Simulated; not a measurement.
Elastic-constant calculation, with input and output: LaAs

- system: LaAs (Fm-3m, 2 atoms in the cell)
- method: DFT, r2SCAN, PAW with the program's default frozen-core files, scalar-relativistic; elastic constants from stresses of strained cells, no spin polarisation

The structure derives from an entry of the Crystallography Open Database. It belongs to a series of runs on one base structure; here: ions clamped, PAW files. Figures and captions count atoms from 1; the log counts them from 0 in places.

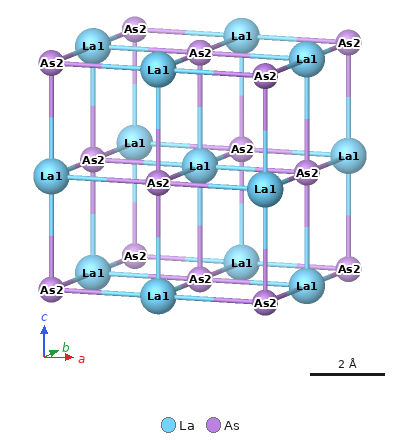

The input geometry (ball-and-stick view of the cell 4 times as large as that of the calculation, set on its symmetry axes, seen slightly off an axis; atoms are numbered from 1 in the order of the input). An atom can appear more than once, as a periodic image. Near neighbours in the periodic cell (some may lie outside the picture): La has 6 As at 3.10 Å; As has 6 La at 3.10 Å.

### Input
```yaml
crystal:
  lattice:
    - [0.0, 3.10057748097, 3.10057748097]
    - [3.10057748097, 0.0, 3.10057748097]
    - [3.10057748097, 3.10057748097, 0.0]
  atoms:
    - { symbol: La, position: [0.5, 0.5, 0.5] }
    - { symbol: As, position: [0.0, 0.0, 0.0] }
kpoints:
  mp_grid: { grid: [12, 12, 12] }
scf:
  occupations: { method: fermi_dirac, width: 0.08 }
hamiltonian:
  xc: r2scan
  pseudopotentials: { kind: paw }
elastic:
  mode: clamped_ion
  stencil: two_point
  amplitude: 0.003
```

Run on 1 thread of Arm Neoverse V2, 24 GiB of memory available, shared host.

Run as:
```bash
dft run input.yaml --threads 1 --pin off --max-ram 2560MiB --backend cpu --events-out ev --progress --plain --runs-dir out
```

### The program's output
```
Engine: dft, aarch64-unknown-linux-gnu
Pseudopotentials: kind: paw
Pseudopotential: La, paw, valence charge 11, recommended cutoff 500 eV (meta_gga), La.paw
Pseudopotential: As, paw, valence charge 15, recommended cutoff 500 eV (meta_gga), As.paw
Functional definition: r2SCAN
  parameter k0 = 0.174
  parameter k1 = 0.065
  parameter a1 = 4.9479
  exchange = r2scan_x(k0 = k0, k1 = k1, a1 = a1)
  correlation = r2scan_c
Crystal: 2 atoms, lattice volume = 59.615 Å³
Basis set: ecut = 500 eV, 1459 PW (Γ), exchange–correlation on 144×144×144 points (64 copies of the dense FFT grid, shifted against one another)
Bands: 17, of which v1, the nominal top of the filled ones, is band 13 counted from 1 (12 counted from 0)
Symmetry: 48 space group operations
Space group: Fm-3m (ITA 225), of the structure as read, at distance tolerance 3.9e-5 Å
k-points: 72 of 1728
Non-local potential: La, projectors of the file, l = 0: 3, l = 1: 2, l = 2: 2, l = 3: 3
Non-local potential: As, projectors of the file, l = 0: 2, l = 1: 2, l = 2: 3, l = 3: 1
PAW form: soft (Blöchl's): semilocal exchange-correlation on the pseudo side does not see the compensation charge
PAW frozen core: La, regenerated for the run's functional (the file was generated under x = pbe(κ = 0.804, μ = 0.2195149727645171), c = pbe(β = 0.06672455060314922))
PAW frozen core: As, regenerated for the run's functional (the file was generated under x = pbe(κ = 0.804, μ = 0.2195149727645171), c = pbe(β = 0.06672455060314922))
PAW one-centre angular grid: La, 974 points (default); XC on 160 Gauss nodes
PAW one-centre angular grid: As, 590 points (default); XC on 160 Gauss nodes
Initial density: superposition of atomic densities (neutral atoms: chi_scale 0, normalization atom), corrected by the library's trained network
Initial wavefunctions: pseudopotential atomic-orbital guess
Functional: x = r2scan, c = r2scan; τ floored in thin density (d = 2e-4 eV/Å³)
SCF iter   1: F=—  HF=-11132.926211 eV  |F-HF|=—  |Δ(HF+E_count)|=         —  Δρ=9.42e-3  dr2=1.20e-1  dr2_τ=6.47e-3  ethr=1.77e-3  ⟨swp⟩=4.0  Hψ=5047  notcnv=0
preconditioner: auto → Kerker (q_TF=auto, 2.376 Å⁻¹)  [metal: Δε(μ)=0.150 eV  Ē_g=11.965 eV  σ=0.080 eV  W_gap=0.43  n_scr=14 (ndim 8)  ℏωp=18.0 eV  f_vac=0.000  D(μ)=0.05/eV (n_scr^D=0)]
SCF iter   2: F=—  HF=-11132.942851 eV  |F-HF|=—  |Δ(HF+E_count)|=   1.66e-2  Δρ=4.92e-3  dr2=3.31e-2  dr2_τ=5.51e-4  ethr=4.61e-4  ⟨swp⟩=3.9  Hψ=3207  notcnv=0
SCF iter   3: F=—  HF=-11132.934603 eV  |F-HF|=—  |Δ(HF+E_count)|=   8.25e-3  Δρ=1.45e-3  dr2=2.49e-3  dr2_τ=4.60e-5  ethr=1.27e-4  ⟨swp⟩=3.9  Hψ=2593  notcnv=0
SCF iter   4: F=—  HF=-11132.934172 eV  |F-HF|=—  |Δ(HF+E_count)|=   4.31e-4  Δρ=6.52e-4  dr2=1.52e-4  dr2_τ=7.43e-6  ethr=9.58e-6  ⟨swp⟩=2.0  Hψ=2192  notcnv=0
SCF iter   5: F=—  HF=-11132.934267 eV  |F-HF|=—  |Δ(HF+E_count)|=   9.55e-5  Δρ=1.65e-4  dr2=2.22e-5  dr2_τ=2.31e-7  ethr=5.86e-7  ⟨swp⟩=2.0  Hψ=1989  notcnv=0
SCF iter   6: F=—  HF=-11132.934275 eV  |F-HF|=—  |Δ(HF+E_count)|=   7.98e-6  Δρ=3.15e-5  dr2=1.14e-6  dr2_τ=1.44e-8  ethr=8.52e-8  ⟨swp⟩=2.0  Hψ=1708  notcnv=0
SCF iter   7: F=—  HF=-11132.934275 eV  |F-HF|=—  |Δ(HF+E_count)|=   7.99e-7  Δρ=7.03e-6  dr2=4.36e-8  dr2_τ=3.81e-10  ethr=4.40e-9  ⟨swp⟩=3.0  Hψ=1852  notcnv=0
SCF iter   8: F=—  HF=-11132.934275 eV  |F-HF|=—  |Δ(HF+E_count)|=   4.04e-8  Δρ=2.15e-6  dr2=4.75e-9  dr2_τ=5.33e-11  ethr=1.68e-10  ⟨swp⟩=2.7  Hψ=1971  notcnv=0
SCF iter   9: F=—  HF=-11132.934275 eV  |F-HF|=—  |Δ(HF+E_count)|=   2.42e-9  Δρ=6.49e-7  dr2=5.39e-10  dr2_τ=9.68e-12  ethr=1.83e-11  ⟨swp⟩=2.0  Hψ=1810  notcnv=0
SCF iter  10: F=—  HF=-11132.934275 eV  |F-HF|=—  |Δ(HF+E_count)|=  1.46e-11  Δρ=1.16e-7  dr2=1.61e-11  dr2_τ=1.27e-13  ethr=2.07e-12  ⟨swp⟩=2.1  Hψ=1519  notcnv=0
SCF iter  11: F=—  HF=-11132.934275 eV  |F-HF|=—  |Δ(HF+E_count)|=  1.82e-12  Δρ=1.66e-8  dr2=1.81e-13  dr2_τ=5.80e-15  ethr=6.21e-14 (applied; sched 1.00e-12)  ⟨swp⟩=2.1  Hψ=2129  notcnv=0
SCF iter  12: F=-11132.934275 eV  HF=-11132.934275 eV  |F-HF|=3.64e-12  |Δ(HF+E_count)|=  1.82e-12  Δρ=3.78e-9  dr2=1.14e-14  dr2_τ=2.64e-16  ethr=1.00e-12  ⟨swp⟩=4.9  Hψ=4888  notcnv=0
the search or the solves at the SCF's close seem to have found levels that the self-consistency loop had missed (the run counts 2). By its estimate they hold under 1e-12 electrons; where the run keeps them, the occupations were computed again with them
SCF 1 converged in 12 iterations: F = -11132.934275 eV  dr2 = 1.14e-14
  greatest PAW one-centre occupation: 0.999 electrons in one spin orbital (limit 2), on the As atom at site 1 (counted from 0), in its partial waves of l = 2
Initial density: handed on by an earlier stage of this run
Initial wavefunctions: those handed on with the density
iter 1 solved again at ethr=1.00e-12 eV; its pass at ethr=3.10e-3 eV (dr2=1.62e-14 eV) is discarded
SCF iter   1: F=—  HF=-11132.934275 eV  |F-HF|=—  |Δ(HF+E_count)|=         —  Δρ=3.79e-9  dr2=1.16e-14  dr2_τ=2.63e-16  ethr=1.00e-12  ⟨swp⟩=1.7  Hψ=8297  notcnv=0
preconditioner: auto → Kerker (q_TF=auto, 2.376 Å⁻¹)  [metal: Δε(μ)=0.080 eV  Ē_g=11.681 eV  σ=0.080 eV  W_gap=0.24  n_scr=14 (ndim 8)  ℏωp=18.0 eV  f_vac=0.000  D(μ)=0.07/eV (n_scr^D=0)]
SCF iter   2: F=-11132.934275 eV  HF=-11132.934275 eV  |F-HF|=7.28e-12  |Δ(HF+E_count)|=  3.64e-12  Δρ=2.13e-9  dr2=2.55e-15  dr2_τ=7.50e-17  ethr=1.00e-12  ⟨swp⟩=5.0  Hψ=4986  notcnv=0
SCF 2 converged in 2 iterations: F = -11132.934275 eV  dr2 = 2.55e-15
Crystal: 2 atoms, lattice volume = 59.436 Å³
Symmetry: 16 space group operations
k-points: 163 of 1728
iter 1 solved again at ethr=2.56e-7 eV; its pass at ethr=3.10e-3 eV (dr2=6.66e-5 eV) is discarded
SCF iter   1: F=—  HF=-11132.933862 eV  |F-HF|=—  |Δ(HF+E_count)|=         —  Δρ=2.74e-4  dr2=7.57e-5  dr2_τ=3.70e-5  ethr=2.56e-7  ⟨swp⟩=2.0  Hψ=21536  notcnv=0
preconditioner: auto → Kerker (q_TF=auto, 2.377 Å⁻¹)  [metal: Δε(μ)=0.064 eV  Ē_g=11.687 eV  σ=0.080 eV  W_gap=0.19  n_scr=14 (ndim 8)  ℏωp=18.0 eV  f_vac=0.000  D(μ)=0.08/eV (n_scr^D=0)]
SCF iter   2: F=—  HF=-11132.934031 eV  |F-HF|=—  |Δ(HF+E_count)|=   1.69e-4  Δρ=1.68e-4  dr2=2.83e-5  dr2_τ=3.03e-7  ethr=2.56e-7  ⟨swp⟩=2.0  Hψ=4078  notcnv=0
SCF iter   3: F=—  HF=-11132.934023 eV  |F-HF|=—  |Δ(HF+E_count)|=   8.65e-6  Δρ=5.38e-5  dr2=2.98e-6  dr2_τ=1.09e-7  ethr=1.09e-7  ⟨swp⟩=2.0  Hψ=3414  notcnv=0
SCF iter   4: F=—  HF=-11132.934023 eV  |F-HF|=—  |Δ(HF+E_count)|=   5.02e-7  Δρ=2.77e-5  dr2=4.30e-7  dr2_τ=1.06e-8  ethr=1.14e-8  ⟨swp⟩=2.0  Hψ=4892  notcnv=0
SCF iter   5: F=—  HF=-11132.934024 eV  |F-HF|=—  |Δ(HF+E_count)|=   3.31e-7  Δρ=1.67e-5  dr2=1.50e-7  dr2_τ=2.75e-9  ethr=1.65e-9  ⟨swp⟩=2.0  Hψ=4780  notcnv=0
SCF iter   6: F=—  HF=-11132.934024 eV  |F-HF|=—  |Δ(HF+E_count)|=   1.39e-7  Δρ=2.04e-6  dr2=1.81e-9  dr2_τ=8.35e-11  ethr=5.76e-10  ⟨swp⟩=2.0  Hψ=4081  notcnv=0
SCF iter   7: F=—  HF=-11132.934024 eV  |F-HF|=—  |Δ(HF+E_count)|=   3.47e-9  Δρ=6.53e-7  dr2=2.68e-10  dr2_τ=4.79e-12  ethr=6.97e-12  ⟨swp⟩=2.0  Hψ=4079  notcnv=0
SCF iter   8: F=—  HF=-11132.934024 eV  |F-HF|=—  |Δ(HF+E_count)|=  3.00e-10  Δρ=2.10e-7  dr2=1.98e-11  dr2_τ=5.09e-13  ethr=1.03e-12  ⟨swp⟩=2.0  Hψ=3886  notcnv=0
SCF iter   9: F=—  HF=-11132.934024 eV  |F-HF|=—  |Δ(HF+E_count)|=  3.09e-11  Δρ=5.61e-8  dr2=1.80e-12  dr2_τ=3.75e-14  ethr=7.63e-14 (applied; sched 1.00e-12)  ⟨swp⟩=2.0  Hψ=4097  notcnv=0
SCF iter  10: F=-11132.934024 eV  HF=-11132.934024 eV  |F-HF|=0.00e0  |Δ(HF+E_count)|=  1.82e-12  Δρ=6.70e-9  dr2=2.69e-14  dr2_τ=1.60e-15  ethr=1.00e-12  ⟨swp⟩=3.4  Hψ=11860  notcnv=0
SCF 3 converged in 10 iterations: F = -11132.934024 eV  dr2 = 2.69e-14
Crystal: 2 atoms, lattice volume = 59.794 Å³
Basis set: ecut = 500 eV, 1467 PW (Γ), exchange–correlation on 144×144×144 points (64 copies of the dense FFT grid, shifted against one another)
iter 1 solved again at ethr=3.63e-11 eV; its pass at ethr=3.10e-3 eV (dr2=9.43e-9 eV) is discarded
SCF iter   1: F=—  HF=-11132.934001 eV  |F-HF|=—  |Δ(HF+E_count)|=         —  Δρ=4.54e-6  dr2=9.57e-9  dr2_τ=4.19e-9  ethr=3.63e-11  ⟨swp⟩=3.0  Hψ=22483  notcnv=0
preconditioner: auto → Kerker (q_TF=auto, 2.375 Å⁻¹)  [metal: Δε(μ)=0.084 eV  Ē_g=11.674 eV  σ=0.080 eV  W_gap=0.25  n_scr=14 (ndim 8)  ℏωp=18.0 eV  f_vac=0.000  D(μ)=0.07/eV (n_scr^D=0)]
SCF iter   2: F=—  HF=-11132.934001 eV  |F-HF|=—  |Δ(HF+E_count)|=   9.26e-8  Δρ=2.44e-6  dr2=2.75e-9  dr2_τ=4.31e-10  ethr=3.63e-11  ⟨swp⟩=2.0  Hψ=4082  notcnv=0
SCF iter   3: F=—  HF=-11132.934001 eV  |F-HF|=—  |Δ(HF+E_count)|=   1.98e-8  Δρ=7.00e-7  dr2=4.70e-10  dr2_τ=1.45e-11  ethr=1.06e-11  ⟨swp⟩=2.0  Hψ=3449  notcnv=0
SCF iter   4: F=—  HF=-11132.934001 eV  |F-HF|=—  |Δ(HF+E_count)|=  1.96e-10  Δρ=3.21e-7  dr2=6.45e-11  dr2_τ=2.73e-12  ethr=1.81e-12  ⟨swp⟩=2.0  Hψ=4893  notcnv=0
SCF iter   5: F=—  HF=-11132.934001 eV  |F-HF|=—  |Δ(HF+E_count)|=  7.28e-11  Δρ=2.09e-7  dr2=2.27e-11  dr2_τ=1.39e-12  ethr=2.48e-13 (applied; sched 1.00e-12)  ⟨swp⟩=2.0  Hψ=4818  notcnv=0
SCF iter   6: F=—  HF=-11132.934001 eV  |F-HF|=—  |Δ(HF+E_count)|=  7.28e-11  Δρ=4.24e-8  dr2=1.05e-12  dr2_τ=2.57e-14  ethr=8.72e-14 (applied; sched 1.00e-12)  ⟨swp⟩=2.1  Hψ=3998  notcnv=0
SCF iter   7: F=-11132.934001 eV  HF=-11132.934001 eV  |F-HF|=1.82e-12  |Δ(HF+E_count)|=  1.82e-12  Δρ=8.01e-9  dr2=3.85e-14  dr2_τ=6.89e-16  ethr=1.00e-12  ⟨swp⟩=3.1  Hψ=11711  notcnv=0
SCF 4 converged in 7 iterations: F = -11132.934001 eV  dr2 = 3.85e-14
Basis set: ecut = 500 eV, 1461 PW (Γ), exchange–correlation on 144×144×144 points (64 copies of the dense FFT grid, shifted against one another)
Symmetry: 8 space group operations
k-points: 280 of 1728
iter 1 solved again at ethr=2.18e-8 eV; its pass at ethr=3.10e-3 eV (dr2=5.68e-6 eV) is discarded
SCF iter   1: F=—  HF=-11132.934188 eV  |F-HF|=—  |Δ(HF+E_count)|=         —  Δρ=9.79e-5  dr2=3.83e-6  dr2_τ=7.93e-6  ethr=2.18e-8  ⟨swp⟩=2.3  Hψ=37060  notcnv=0
preconditioner: auto → Kerker (q_TF=auto, 2.376 Å⁻¹)  [metal: Δε(μ)=0.074 eV  Ē_g=11.681 eV  σ=0.080 eV  W_gap=0.22  n_scr=14 (ndim 8)  ℏωp=18.0 eV  f_vac=0.000  D(μ)=0.07/eV (n_scr^D=0)]
SCF iter   2: F=—  HF=-11132.934219 eV  |F-HF|=—  |Δ(HF+E_count)|=   3.17e-5  Δρ=5.96e-5  dr2=1.60e-6  dr2_τ=3.72e-8  ethr=1.47e-8  ⟨swp⟩=2.0  Hψ=7023  notcnv=0
SCF iter   3: F=—  HF=-11132.934220 eV  |F-HF|=—  |Δ(HF+E_count)|=   5.82e-7  Δρ=1.42e-5  dr2=1.43e-7  dr2_τ=5.08e-9  ethr=6.17e-9  ⟨swp⟩=1.9  Hψ=5168  notcnv=0
SCF iter   4: F=—  HF=-11132.934220 eV  |F-HF|=—  |Δ(HF+E_count)|=   3.00e-7  Δρ=4.20e-6  dr2=2.06e-8  dr2_τ=1.69e-10  ethr=5.52e-10  ⟨swp⟩=2.0  Hψ=7015  notcnv=0
SCF iter   5: F=—  HF=-11132.934220 eV  |F-HF|=—  |Δ(HF+E_count)|=   4.39e-9  Δρ=1.98e-6  dr2=1.86e-9  dr2_τ=1.34e-10  ethr=7.91e-11  ⟨swp⟩=2.0  Hψ=6836  notcnv=0
SCF iter   6: F=—  HF=-11132.934220 eV  |F-HF|=—  |Δ(HF+E_count)|=   2.40e-9  Δρ=8.38e-7  dr2=4.92e-10  dr2_τ=2.70e-11  ethr=7.16e-12  ⟨swp⟩=2.0  Hψ=6804  notcnv=0
SCF iter   7: F=—  HF=-11132.934220 eV  |F-HF|=—  |Δ(HF+E_count)|=  2.04e-10  Δρ=5.61e-7  dr2=2.07e-10  dr2_τ=1.22e-11  ethr=1.89e-12  ⟨swp⟩=2.4  Hψ=8417  notcnv=0
SCF iter   8: F=—  HF=-11132.934220 eV  |F-HF|=—  |Δ(HF+E_count)|=  1.56e-10  Δρ=2.60e-7  dr2=4.03e-11  dr2_τ=2.88e-12  ethr=7.94e-13 (applied; sched 1.00e-12)  ⟨swp⟩=2.3  Hψ=6288  notcnv=0
SCF iter   9: F=—  HF=-11132.934220 eV  |F-HF|=—  |Δ(HF+E_count)|=  6.37e-11  Δρ=2.76e-8  dr2=2.87e-13  dr2_τ=3.79e-14  ethr=1.55e-13 (applied; sched 1.00e-12)  ⟨swp⟩=2.0  Hψ=7020  notcnv=0
SCF iter  10: F=-11132.934220 eV  HF=-11132.934220 eV  |F-HF|=0.00e0  |Δ(HF+E_count)|=    0.00e0  Δρ=3.76e-9  dr2=5.75e-15  dr2_τ=2.36e-16  ethr=1.00e-12  ⟨swp⟩=4.3  Hψ=16764  notcnv=0
SCF 5 converged in 10 iterations: F = -11132.934220 eV  dr2 = 5.75e-15
iter 1 solved again at ethr=4.61e-12 eV; its pass at ethr=3.10e-3 eV (dr2=1.20e-9 eV) is discarded
SCF iter   1: F=—  HF=-11132.934220 eV  |F-HF|=—  |Δ(HF+E_count)|=         —  Δρ=1.90e-6  dr2=1.18e-9  dr2_τ=2.65e-10  ethr=4.61e-12  ⟨swp⟩=3.0  Hψ=39613  notcnv=0
SCF iter   2: F=—  HF=-11132.934220 eV  |F-HF|=—  |Δ(HF+E_count)|=   1.55e-8  Δρ=9.25e-7  dr2=1.86e-10  dr2_τ=9.61e-11  ethr=4.53e-12  ⟨swp⟩=2.0  Hψ=6651  notcnv=0
SCF iter   3: F=—  HF=-11132.934220 eV  |F-HF|=—  |Δ(HF+E_count)|=   4.77e-9  Δρ=2.45e-7  dr2=3.35e-11  dr2_τ=3.11e-12  ethr=7.16e-13 (applied; sched 1.00e-12)  ⟨swp⟩=2.5  Hψ=7561  notcnv=0
SCF iter   4: F=—  HF=-11132.934220 eV  |F-HF|=—  |Δ(HF+E_count)|=  1.44e-10  Δρ=8.48e-8  dr2=3.09e-12  dr2_τ=2.72e-13  ethr=1.29e-13 (applied; sched 1.00e-12)  ⟨swp⟩=2.9  Hψ=8187  notcnv=0
SCF iter   5: F=—  HF=-11132.934220 eV  |F-HF|=—  |Δ(HF+E_count)|=  7.28e-12  Δρ=3.43e-8  dr2=1.98e-13  dr2_τ=1.30e-13  ethr=1.19e-14 (applied; sched 1.00e-12)  ⟨swp⟩=2.0  Hψ=7015  notcnv=0
SCF iter   6: F=-11132.934220 eV  HF=-11132.934220 eV  |F-HF|=0.00e0  |Δ(HF+E_count)|=  7.28e-12  Δρ=6.52e-9  dr2=2.96e-14  dr2_τ=9.19e-16  ethr=1.00e-12  ⟨swp⟩=4.0  Hψ=15974  notcnv=0
SCF 6 converged in 6 iterations: F = -11132.934220 eV  dr2 = 2.96e-14
SCF converged after 2 iterations
Free energy (F): -11132.934275 eV
Harris-Foulkes:  -11132.934275 eV  (|F-HF|=7.28e-12)
Internal energy: -11132.932371 eV  (E = F + TS)
E sigma→0 (E₀):  -11132.933323 eV
Entropy (-TS):   -0.001904 eV (-0.952 meV/atom)
Fermi energy:    9.737326 eV
--- Per-component energies (eV) ---
  E_band       = -288.802889
  E_kinetic    = 294.668385
  E_local      = -2264.954862  (includes V_loc(G=0)·N_el)
  E_nonlocal   = -576.072451
  E_hartree    = 1166.793078
  E_xc         = -207.070741
  E_vxc        = -245.171902  (∫ρ·V_xc dr)
  E_paw        = -7285.542474  (= ΣΔE_a)
  E_vpaw       = 156.842612  (= ΣTr[D̂ρ^β])
  E_aug_tail   = -0.000006  (compensation charges beyond the density's cutoff)
  E_vtau       = 12.299180  (kinetic-family band-sum trace: ∫τ·v_τ [+ j·A + Jᵃ·Aᵃ] dr)
  E_ewald      = -2259.364405
  E_core_change = -1.388895  (= ΣΔE_core)
  E_smearing   = -0.001904  (= −TS)
  E_closure    = 0.000000  (closes the sum)
  Σ components = -11132.934275   (vs F -11132.934275, Δ=0.00e0)
--- Forces (eV/Å), atoms counted from 1 ---
  atom   1  La     0.00000000    -0.00000000    -0.00000000
  atom   2  As     0.00000000    -0.00000000     0.00000000
  max |Σ_I F_I| component: 3.94e-29 eV/Å
--- Stress (GPa, compression-positive) ---
       -0.012844      -0.000000       0.000000
       -0.000000      -0.012844      -0.000000
        0.000000       0.000000      -0.012844
  P = ⅓ Tr σ = -0.0128 GPa (-0.128 kbar)
--- Band table (eV; the first three rows and the last of 72) ---
  k-point 0: bands = ["-24.9184", "-24.9184", "-24.9070", "-24.9070", "-24.9070", "-23.6206", "-6.7448", "-6.7448", "-6.7448", "-0.6061", "9.6723", "9.6723", "9.6723", "11.5241", "11.5241", "11.5241", "12.3237"]
  k-point 1: bands = ["-24.9184", "-24.9184", "-24.9070", "-24.9070", "-24.9070", "-23.6182", "-6.7869", "-6.7466", "-6.7466", "-0.5237", "9.3129", "9.4499", "9.4499", "11.5324", "11.6179", "11.6179", "12.4140"]
  k-point 2: bands = ["-24.9185", "-24.9185", "-24.9069", "-24.9069", "-24.9069", "-23.6117", "-6.8981", "-6.7517", "-6.7517", "-0.2980", "8.5522", "8.9856", "8.9856", "11.5604", "11.8491", "11.8491", "12.5679"]
  k-point 71: bands = ["-24.9245", "-24.9184", "-24.9067", "-24.9067", "-24.9063", "-23.5662", "-7.0111", "-7.0111", "-6.9432", "0.0907", "7.8127", "8.4131", "8.4131", "11.9586", "11.9586", "12.6230", "12.6230"]
--- Elastic constants: 2 strain directions × 2 members + reference (group order 48) ---
  dense FFT box of the reference and of every strained cell: 36×36×36
  strains applied: 11, 23; error gains: componentwise 1.00 (the most a stress slope's error grows in a printed constant), spectral 1.73 (1 for all six strains in a standard setting)
  C = ∂σ_k/∂η_j (tension-positive GPa; Voigt order 11 22 33 23 13 12):
       156.907     25.675     25.675      0.000      0.000      0.000
        25.675    156.907     25.675     -0.000      0.000     -0.000
        25.675     25.675    156.907      0.000      0.000      0.000
        -0.000      0.000      0.000     32.856      0.000     -0.000
        -0.000     -0.000      0.000     -0.000     32.856      0.000
         0.000     -0.000      0.000     -0.000     -0.000     32.856
  reference stress σ⁰ (GPa):      0.013      0.013      0.013      0.000     -0.000      0.000
  C* (energy form; C + prestress term) asymmetry max|C*_kj − C*_jk| = 1.066e-14 GPa — a small one proves nothing (zero by symmetry where the batch's group is 432, −43m or m−3m); a large one is finite-difference/SCF noise where every solve meets its electron count
  moduli (Voigt/Reuss/Hill, GPa): K = 69.42/69.42/69.42   G = 45.96/41.06/43.51   E = 107.97   ν = 0.241
  mechanically stable: yes (min eigenvalue of sym C = 32.86 GPa)
  strain η (Voigt 11):  stress-route row diagonal C_11 = 156.91 GPa, energy-path curvature d²(F+E_count+ΔE)/dδ²/Ω₀ = 156.89 GPa
         δ    σ_11 (GPa)             F (eV)   n_scf  n_hpsi   n_pw
    -3.000e-3      -0.4666      -11132.9340237      10   70483   1532
     3.000e-3       0.4749      -11132.9340014       7   59220   1540
  strain η (Voigt 23):  stress-route row diagonal C_44 = 32.86 GPa, energy-path curvature d²(F+E_count+ΔE)/dδ²/Ω₀ = 32.85 GPa
         δ    σ_23 (GPa)             F (eV)   n_scf  n_hpsi   n_pw
    -3.000e-3      -0.0986      -11132.9342203      10  114851   1540
     3.000e-3       0.0986      -11132.9342203       6   91469   1540
```

### File elastic.tsv
```
# convention: tension-positive GPa; Voigt order 11 22 33 23 13 12; engineering shear strains; stresses and constants hold the Pulay correction, whose part of sigma0, of c and of each member's stress the lines and columns named pulay_correction_..._gpa give (of
# sigma0_gpa = 1.2844418620e-2 1.2844418620e-2 1.2844418620e-2 0.0000000000e0 -1.3896667098e-16 2.3161111831e-16
# pulay_correction_sigma0_gpa = -2.4253713800e-2 -2.4253713800e-2 -2.4253713800e-2 1.4136420795e-21 3.5341051987e-22 1.7670525994e-21
# c_energy_asymmetry_gpa = 1.0658141036e-14
# group_order = 48
# error_gain_componentwise = 1.0000000000e0	error_gain_spectral = 1.7320508076e0
# k_voigt_gpa = 6.9418925380e1	k_reuss_gpa = 6.9418925380e1	k_hill_gpa = 6.9418925380e1
# g_voigt_gpa = 4.5960168081e1	g_reuss_gpa = 4.1055062277e1	g_hill_gpa = 4.3507615179e1
# youngs_gpa = 1.0796708336e2	poisson = 2.4078374457e-1
# min_eigenvalue_gpa = 3.2856018420e1	stable = true
# k	c_k1_gpa	c_k2_gpa	c_k3_gpa	c_k4_gpa	c_k5_gpa	c_k6_gpa	c_energy_k1_gpa	c_energy_k2_gpa	c_energy_k3_gpa	c_energy_k4_gpa	c_energy_k5_gpa	c_energy_k6_gpa	pulay_correction_c_k1_gpa	pulay_correction_c_k2_gpa	pulay_correction_c_k3_gpa	pulay_correction_c_k4_gpa	pu
```

### Key numbers

- outcome: converged
- space group (tolerance 0.01 Å): Fm-3m (225)
- electrons treated: 26
- free energy: −11132.9343 eV
- Fermi energy: 9.737 eV
- pressure: −0.01 GPa
- largest force (length of the vector): under 0.001 eV/Å
- wall time: 2.7 min
- peak memory: 0.81 GiB
